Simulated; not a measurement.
**SiC: a changed input and its effect**

System: SiC (F-43m, 2 atoms in the cell).
Method of run 1: DFT, r2SCAN, plane waves, PAW, no spin polarisation.

The structure derives from an entry of the Crystallography Open Database. Text and figures count atoms from 1; the logs count them from 0 in places.

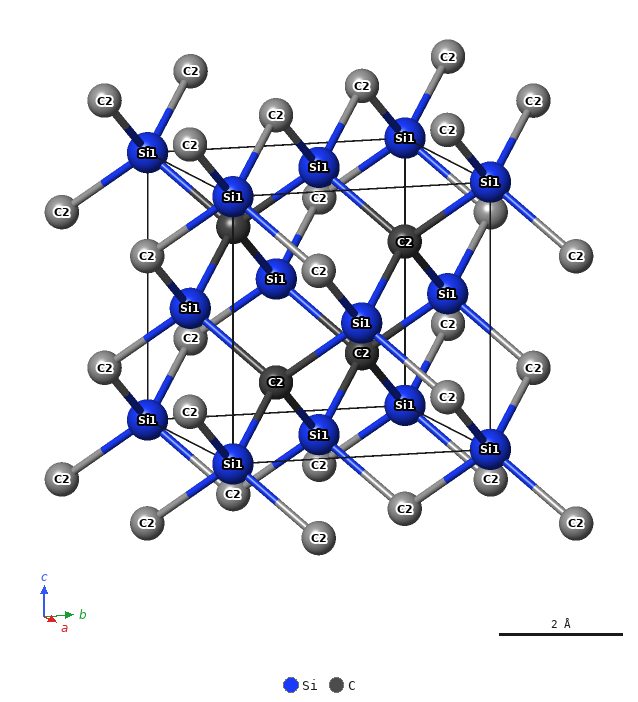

**Figure 1.** The structure as given in the input (ball-and-stick view of the cell 4 times as large as that of the calculation, set on its symmetry axes, seen slightly off an axis; neighbours outside the cell are drawn fainter; atoms are numbered from 1 in the order of the input). Near neighbours in the crystal (not all of them lie inside the picture): Si has 4 C at 1.92 Å; C has 4 Si at 1.92 Å.

### Input, run 1
```yaml
crystal:
  lattice:
    - [0.0, 2.2208975241, 2.2208975241]
    - [2.2208975241, 0.0, 2.2208975241]
    - [2.2208975241, 2.2208975241, 0.0]
  atoms:
    - { symbol: Si, position: [0.0, 0.0, 0.0] }
    - { symbol: C, position: [0.25, 0.25, 0.25] }
basis:
  ecutwfc: 500
kpoints:
  mp_grid: { grid: [10, 10, 10] }
hamiltonian:
  xc: r2scan
scf:
  occupations: { method: tetrahedron_uncorrected }
output:
  forces: true
  eigenvalues: true
  stress: true
```

Command:
```bash
dft run input.yaml --threads 1 --pin off --max-ram 2560MiB --backend cpu --events-out ev --progress --plain --runs-dir out
```

Hardware: 1 thread of Arm Neoverse V2, 24 GiB of memory available, shared host.

### Output, shortened to warnings, some set-up lines, iterations and results (run 1)
```
Basis set: ecut = 500 eV, 537 PW (Γ), exchange–correlation on 96×96×96 points (64 copies of the dense FFT grid, shifted against one another)
Symmetry: 24 space group operations
k-points: 47 of 1000 (time reversal used)
Initial density: superposition of atomic densities (neutral atoms: chi_scale 0, normalization atom), corrected by the library's trained network
[...]
SCF iter   1: F=—  HF=-891.247469 eV  |F-HF|=—  |Δ(HF+E_count)|=         —  Δρ=5.72e-3  dr2=4.28e-3  dr2_τ=1.63e-1  ethr=1.77e-3  ⟨swp⟩=6.2  Hψ=3311  notcnv=0
SCF iter   2: F=—  HF=-891.285998 eV  |F-HF|=—  |Δ(HF+E_count)|=   3.85e-2  Δρ=3.79e-3  dr2=1.74e-3  dr2_τ=3.17e-5  ethr=5.34e-5  ⟨swp⟩=2.2  Hψ=1138  notcnv=0
SCF iter   3: F=—  HF=-891.285970 eV  |F-HF|=—  |Δ(HF+E_count)|=   2.81e-5  Δρ=1.61e-3  dr2=6.23e-4  dr2_τ=1.40e-5  ethr=2.17e-5  ⟨swp⟩=2.0  Hψ=740  notcnv=0
SCF iter   4: F=—  HF=-891.285905 eV  |F-HF|=—  |Δ(HF+E_count)|=   6.43e-5  Δρ=4.24e-4  dr2=1.93e-5  dr2_τ=3.05e-6  ethr=7.79e-6  ⟨swp⟩=2.6  Hψ=722  notcnv=0
SCF iter   5: F=—  HF=-891.285910 eV  |F-HF|=—  |Δ(HF+E_count)|=   4.83e-6  Δρ=1.18e-4  dr2=2.30e-6  dr2_τ=4.23e-8  ethr=2.41e-7  ⟨swp⟩=2.3  Hψ=591  notcnv=0
SCF iter   6: F=-891.285911 eV  HF=-891.285911 eV  |F-HF|=2.86e-9  |Δ(HF+E_count)|=   3.39e-7  Δρ=2.00e-5  dr2=6.54e-8  dr2_τ=7.28e-10  ethr=1.25e-9  ⟨swp⟩=3.0  Hψ=1683  …
SCF 1 converged in 6 iterations: F = -891.285911 eV  dr2 = 6.54e-8
SCF converged after 6 iterations
Free energy (F): -891.285911 eV
Harris-Foulkes:  -891.285911 eV  (|F-HF|=2.86e-9)
Internal energy: -891.285911 eV  (E = F + TS)
E sigma→0 (E₀):  -891.285911 eV
Fermi energy:    8.660285 eV
--- Per-component energies (eV) ---
  E_band       = 21.035652
  E_kinetic    = 132.865836
  E_local      = -106.981279  (includes V_loc(G=0)·N_el)
  E_nonlocal   = 49.654663
  E_hartree    = 32.988554
  E_xc         = -100.275836
  E_vxc        = -117.153437  (∫ρ·V_xc dr)
  E_paw        = -620.025352  (= ΣΔE_a)
  E_vpaw       = -8.847841  (= ΣTr[D̂ρ^β])
  E_aug_tail   = 0.000008  (compensation charges beyond the density's cutoff)
  E_vtau       = 5.519052  (kinetic-family band-sum trace: ∫τ·v_τ [+ j·A + Jᵃ·Aᵃ] dr)
  E_ewald      = -279.411297
  E_core_change = -0.101207  (= ΣΔE_core)
  E_smearing   = -0.000000  (= −TS)
  E_closure    = -0.000000  (closes the sum)
  Σ components = -891.285911   (vs F -891.285911, Δ=0.00e0)
--- Forces (eV/Å), atoms counted from 1 ---
  atom   1  Si     0.00000000    -0.00000000     0.00000000
  atom   2  C     -0.00000000     0.00000000     0.00000000
  max |Σ_I F_I| component: 1.48e-16 eV/Å
--- Stress (GPa, compression-positive) ---
      -11.820708       0.000000      -0.000000
        0.000000     -11.820708       0.000000
       -0.000000       0.000000     -11.820708
  P = ⅓ Tr σ = -11.8207 GPa (-118.207 kbar)
```

For run 2 the input was changed thus:
```diff
-    - [0.0, 2.2208975241, 2.2208975241]
-    - [2.2208975241, 0.0, 2.2208975241]
-    - [2.2208975241, 2.2208975241, 0.0]
+    - [0.0, 2.1781773191, 2.1781773191]
+    - [2.1781773191, 0.0, 2.1781773191]
+    - [2.1781773191, 2.1781773191, 0.0]
+  xc_grid: 3
+  n_extra_bands: 1
```

Predict how the results change.

With the same functional and potentials, run 2 lies 24.0 meV per atom lower (other lines of the input change too). The gap on the mesh goes from 1.75 to 1.71 eV. The pressure goes from −11.82 to 0.00 GPa. The volume per atom goes from 10.95 to 10.33 Å³. The number of SCF iterations is the same. The plane waves at Γ go from 537 to 531.

### Output, shortened to warnings, some set-up lines, iterations and results (run 2)
```
Basis set: ecut = 500 eV, 531 PW (Γ), exchange–correlation on 72×72×72 points (27 copies of the dense FFT grid, shifted against one another)
Symmetry: 24 space group operations
k-points: 47 of 1000 (time reversal used)
Initial density: superposition of atomic densities (neutral atoms: chi_scale 0, normalization atom), corrected by the library's trained network
[...]
SCF iter   1: F=—  HF=-891.289621 eV  |F-HF|=—  |Δ(HF+E_count)|=         —  Δρ=5.88e-3  dr2=4.90e-3  dr2_τ=1.95e-1  ethr=1.77e-3  ⟨swp⟩=6.0  Hψ=2499  notcnv=0
SCF iter   2: F=—  HF=-891.333915 eV  |F-HF|=—  |Δ(HF+E_count)|=   4.43e-2  Δρ=3.99e-3  dr2=1.74e-3  dr2_τ=3.63e-5  ethr=6.13e-5  ⟨swp⟩=2.2  Hψ=856  notcnv=0
SCF iter   3: F=—  HF=-891.333884 eV  |F-HF|=—  |Δ(HF+E_count)|=   3.11e-5  Δρ=8.45e-4  dr2=1.01e-4  dr2_τ=7.57e-6  ethr=2.17e-5  ⟨swp⟩=2.5  Hψ=445  notcnv=0
SCF iter   4: F=—  HF=-891.333915 eV  |F-HF|=—  |Δ(HF+E_count)|=   3.04e-5  Δρ=8.03e-5  dr2=5.38e-7  dr2_τ=6.57e-8  ethr=1.27e-6  ⟨swp⟩=2.3  Hψ=447  notcnv=0
SCF iter   5: F=—  HF=-891.333915 eV  |F-HF|=—  |Δ(HF+E_count)|=   3.93e-7  Δρ=4.23e-5  dr2=3.23e-7  dr2_τ=7.22e-9  ethr=6.72e-9  ⟨swp⟩=2.0  Hψ=457  notcnv=0
SCF iter   6: F=-891.333915 eV  HF=-891.333915 eV  |F-HF|=1.14e-13  |Δ(HF+E_count)|=   1.64e-8  Δρ=1.32e-5  dr2=2.64e-8  dr2_τ=2.98e-10  ethr=1.25e-9  ⟨swp⟩=2.9  Hψ=1079  …
SCF 1 converged in 6 iterations: F = -891.333915 eV  dr2 = 2.64e-8
SCF converged after 6 iterations
Free energy (F): -891.333915 eV
Harris-Foulkes:  -891.333915 eV  (|F-HF|=1.14e-13)
Internal energy: -891.333915 eV  (E = F + TS)
E sigma→0 (E₀):  -891.333915 eV
Fermi energy:    9.375550 eV
--- Per-component energies (eV) ---
  E_band       = 25.558759
  E_kinetic    = 136.035761
  E_local      = -103.556536  (includes V_loc(G=0)·N_el)
  E_nonlocal   = 50.370771
  E_hartree    = 32.459462
  E_xc         = -101.357595
  E_vxc        = -118.636876  (∫ρ·V_xc dr)
  E_paw        = -620.293240  (= ΣΔE_a)
  E_vpaw       = -9.143095  (= ΣTr[D̂ρ^β])
  E_aug_tail   = 0.000008  (compensation charges beyond the density's cutoff)
  E_vtau       = 5.568784  (kinetic-family band-sum trace: ∫τ·v_τ [+ j·A + Jᵃ·Aᵃ] dr)
  E_ewald      = -284.891341
  E_core_change = -0.101207  (= ΣΔE_core)
  E_smearing   = -0.000000  (= −TS)
  E_closure    = -0.000000  (closes the sum)
  Σ components = -891.333915   (vs F -891.333915, Δ=0.00e0)
--- Forces (eV/Å), atoms counted from 1 ---
  atom   1  Si     0.00000000    -0.00000000     0.00000000
  atom   2  C     -0.00000000     0.00000000     0.00000000
  max |Σ_I F_I| component: 5.55e-17 eV/Å
--- Stress (GPa, compression-positive) ---
       -0.003758      -0.000000      -0.000000
       -0.000000      -0.003758       0.000000
       -0.000000       0.000000      -0.003758
  P = ⅓ Tr σ = -0.0038 GPa (-0.038 kbar)
```

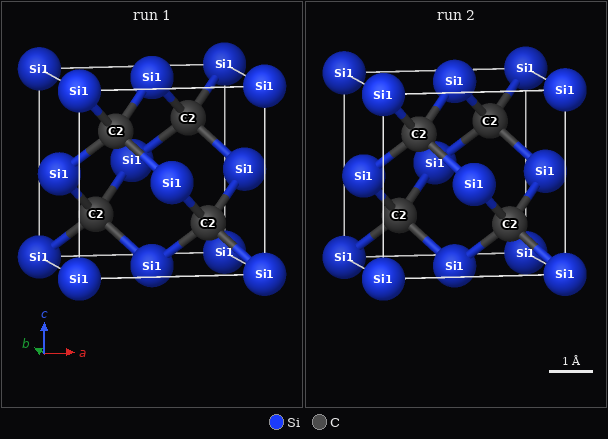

**Figure 2.** The two input geometries at one scale (ball-and-stick view of the cell 4 times as large as that of the calculation, set on its symmetry axes, seen slightly off an axis). No atom moves by more than 0.005 Å relative to the cell. Cell: a = b = c 4.442 → 4.356 Å (−1.9 %). Volume −5.7 %. Among the contacts that change: Si1–C2 1.923 → 1.886 Å.

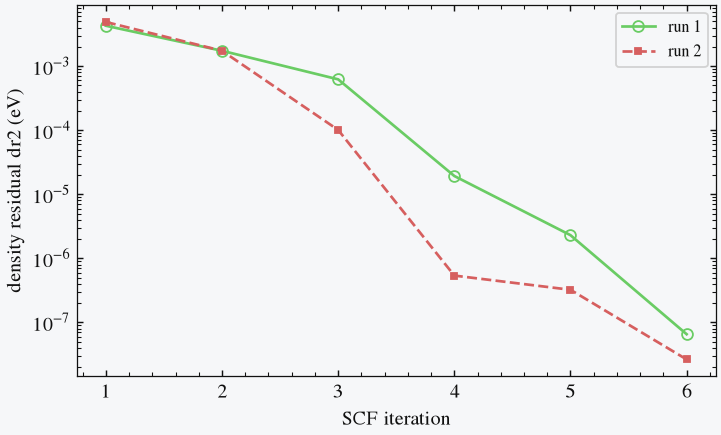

**Figure 3.** Convergence of the two runs: density residual dr2 against the SCF iteration. Run 1 takes 6 iterations in all, and run 2 takes 6.

### The two runs side by side

```csv
quantity,run 1,run 2
outcome,converged,converged
free energy per atom (eV),−445.6430,−445.6670
gap on the mesh (eV),1.75,1.71
pressure (GPa),−11.82,0.00
volume per atom (Å³),10.95,10.33
largest force (eV/Å),0.000,0.000
SCF iterations,6,6
irreducible k-points,47,47
plane waves at Γ,537,531
wall time (shared host),2 s,1.6 s
```

For run 1: The cell is under a tension of 11.8 GPa at this level, so it is not at its equilibrium volume.
